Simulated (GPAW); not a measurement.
# GdP: exchange couplings by hand from total energies

Aim: get Heisenberg couplings of GdP from the energies of collinear orders, with pencil and paper, and test them on an order left out of the fit.

Program: GPAW 26.7.0. Level of theory: PBE with U = 6 eV on Gd f; plane waves with GPAW's PAW setups, scalar-relativistic. Results are calculated unless marked as measured.

**1. The structure**

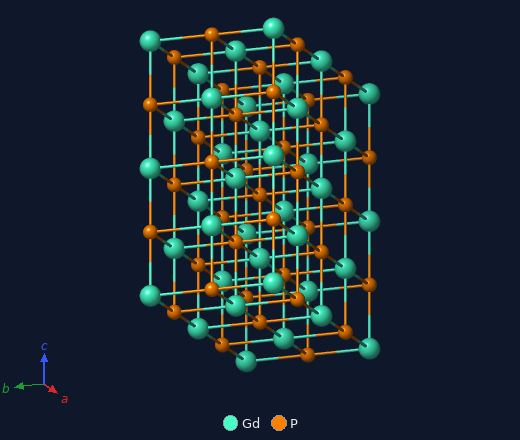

The cell as given, from a free direction (gadolinium teal, phosphorus orange). 2×1×2 cells are drawn. This picture shows the conventional cell, with its axes. Some periodic images of atoms are drawn too.

The cell comes from a database of computed structures and need not be the stable phase.

**2. The parallel order**

All energies count from this run. A Hubbard U of customary size acts on the open shell; it was not fitted to this crystal.

Contents of order1.py:

```python
import json
import numpy as np
from ase import Atoms
from ase.parallel import paropen, parprint
from gpaw import GPAW

atoms = Atoms(['Gd', 'P'],
    cell=[[0.0, 2.86993752, 2.86993752],
         [2.86993752, 0.0, 2.86993752],
         [2.86993752, 2.86993752, 0.0]],
    scaled_positions=[[0.0, 0.0, 0.0],
         [0.5, 0.5, 0.5]],
    pbc=True,
    magmoms=[7.0, 0.0])
atoms.calc = GPAW(mode={'name': 'pw', 'ecut': 700},
    xc='PBE',
    kpts={'size': (10, 10, 10), 'gamma': True},
    occupations={'name': 'fermi-dirac', 'width': 0.05},
    convergence={'density': 1e-05, 'energy': 1e-05},
    maxiter=200,
    setups={'Gd': ':f,6.0'},
    symmetry={'tolerance': 1e-4},
    txt='order1.txt')
e = atoms.get_potential_energy(force_consistent=True)
res = {'free_energy': e, 'energy_sigma0': atoms.get_potential_energy(), 'fermi_energy': atoms.calc.get_fermi_level()}
res['moments'] = atoms.get_magnetic_moments().tolist()
res['total'] = atoms.get_magnetic_moment()
parprint('site moments (muB):', np.round(res['moments'], 3))
parprint(f"total moment: {res['total']:.3f} muB")
parprint(f'free energy: {e:.6f} eV')
atoms.calc.write('order1.gpw')
with paropen('results.json', 'w') as f:
    json.dump(res, f)
```

Run with:

```
OMP_NUM_THREADS=1 mpirun -n 4 gpaw python order1.py > order1.log
```

What it wrote:

```text
site moments (muB): [ 6.944 -0.062]
total moment: 6.994 muB
free energy: -22.218814 eV

--- order1.txt ---
Input parameters:
  mode=PW(ecut=700),
  convergence={'density': 1e-05, 'energy': 1e-05},
  kpts=MonkhorstPack(size=(10, 10, 10), gamma=True),
  maxiter=200,
  occupations=Occupations(name='fermi-dirac', width=0.05),
  setups={'Gd': ':f,6.0'},
  symmetry=Symmetry(tolerance=0.0001),
  xc=XC(name='PBE')

[...]
|          4 |        -2.118 |     1.000 |        -2.103 |     1.000 |
[...]
|         13 |         8.690 |     0.000 |        11.899 |     0.000 |
|         14 |         8.690 |     0.000 |        12.340 |     0.000 |
|         15 |         9.394 |     0.000 |        12.340 |     0.000 |
|        ... |               |           |               |           |
|         21 |        16.360 |     0.000 |        17.194 |     0.000 |

No gap
No difference between direct/indirect transitions

[key lines of the parts left out:]
Free energy:     -22.218814
Converged in 14 steps
dipole moment: (-32.059386, -32.059386, -32.059386)  # |e|*Ang
Fermi level: 8.094
```

Elapsed: 24 s, on 4 MPI ranks of Intel Xeon Platinum 8488C (Sapphire Rapids), shared host; peak memory 0.91 GiB.

Spin moment in the augmentation sphere by atom:

```tsv
atom	spin moment in the augmentation sphere (μB)
Gd1	6.94
P2	-0.06
```

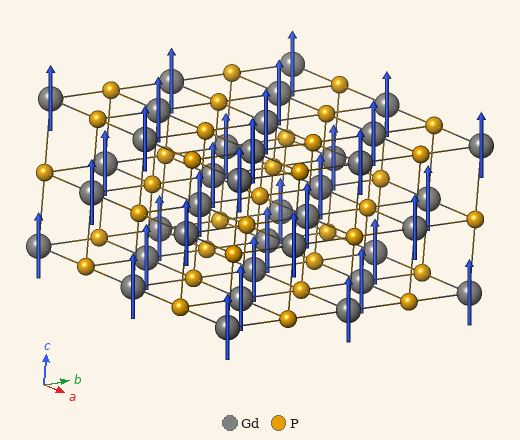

Spin moment in the augmentation sphere as arrows, the longest 6.94 μB. Up and down stand for the sign. Arrows give size and sign along the axis of quantisation, drawn up and down the page. 2×2×1 conventional cells are drawn. Some periodic images of atoms are drawn too.

Numbers from this step:

```yaml
magnetization: 6.994 μB
final_state: ferromagnetic
```

After 14 cycles the largest moment stands at 6.94 μB.

**3. The orders used for the fit**

The other orders were run with the same settings, on meshes that hold the same points. Free energies (smearing 0.05 eV, its entropy term included) are divided by the number of Gd atoms; q is in fractions of the reciprocal vectors of the first run's cell.

```tsv
order	atoms	mesh	free energy (eV)	eV per Gd	largest moment (μB)
F +	2	10×10×10	-22.2188	-22.2188	6.94
AF q=(0,0,1/2) +-	4	10×10×5	-44.4440	-22.2220	6.96
```

**4. Counting neighbours**

With E = −Σ J e_i·e_j over ordered pairs of unit vectors, turning a neighbour from parallel to opposed costs 2J a Gd atom. So an order lies 2 Σ n J over the parallel one, n being the opposed neighbours in each shell.

```tsv
shell	distance (Å)	neighbours	opposed in AF q=(0,0,1/2) +-	opposed in AF q=(0,1/2,1/2) +-
J1	4.06	12	6	8
J2	5.74	6	6	0
```

Only J1 is kept.

**5. Solving**

```
2 × 6 × J1 = -3.17 meV    (AF q=(0,0,1/2) +-)
J1 = -0.26 meV
```

**6. The test**

The couplings now give the orders that were left out:

```
2 × 8 × (-0.26) = -4.16 meV    (AF q=(0,1/2,1/2) +-)
```

The runs themselves:

```tsv
order	atoms	mesh	free energy (eV)	eV per Gd	largest moment (μB)	over the parallel order (meV)	foretold (meV)
AF q=(0,1/2,1/2) +-	4	10×5×10	-44.4362	-22.2181	6.95	+0.71	-4.16
```

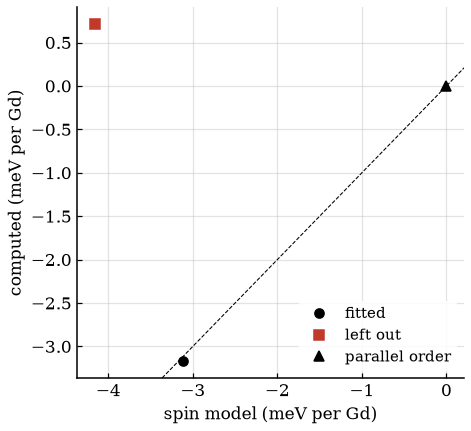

Computed energies of the orders against the model; the dashed line marks agreement.

**7. One more shell**

The miss asks for the next shell, which takes one more order into the fit and leaves none for a test.

```
2 × 6 × J1 + 2 × 6 × J2 = -3.17 meV    (AF q=(0,0,1/2) +-)
2 × 8 × J1 = +0.71 meV    (AF q=(0,1/2,1/2) +-)
J1 = +0.04 meV
J2 = -0.31 meV
```

**8. Summary of results**

- J1 (Gd–Gd at 4.06 Å): -0.26 meV
- largest miss on the orders left out: 4.9 meV
- J1 with 2 shells: 0.04 meV
- J2 with 2 shells: -0.31 meV

The model misses the order left out by 4.9 meV, 126 % of the span of the orders, so it fails: these couplings alone don't describe the crystal. With the next shell added the couplings are J1 = +0.04 and J2 = -0.31 meV, untested. The first dropped shell that the test feels is J2 at 5.74 Å. The site moments spread by 0.18 % over the orders. In a metal couplings reach far, and the mesh was not tested. The couplings are effective ones: further shells with opposed neighbours are folded into them or show in the miss. No mean-field temperature is given: it needs a model that holds, an unfrustrated order and couplings in all three dimensions. The f shell is half filled, so the spin-only picture is fair.

[Logs and program files are shortened in this print: banners, set-up blocks, solver, clock and traceback lines can be left out without a mark of their own.]

[Logs are printed without paths, hosts, clocks, repeated set-up lines and the standing remarks that a program may print on its own settings, such as how far it seeks lower states.]

[Hosts, paths, dates, database ids (printed as entryN), source tags and the programs' standing remarks are cut or masked in the printed files.]

[Where a cell is said to come from a database of computed structures, the database is the Materials Project.]
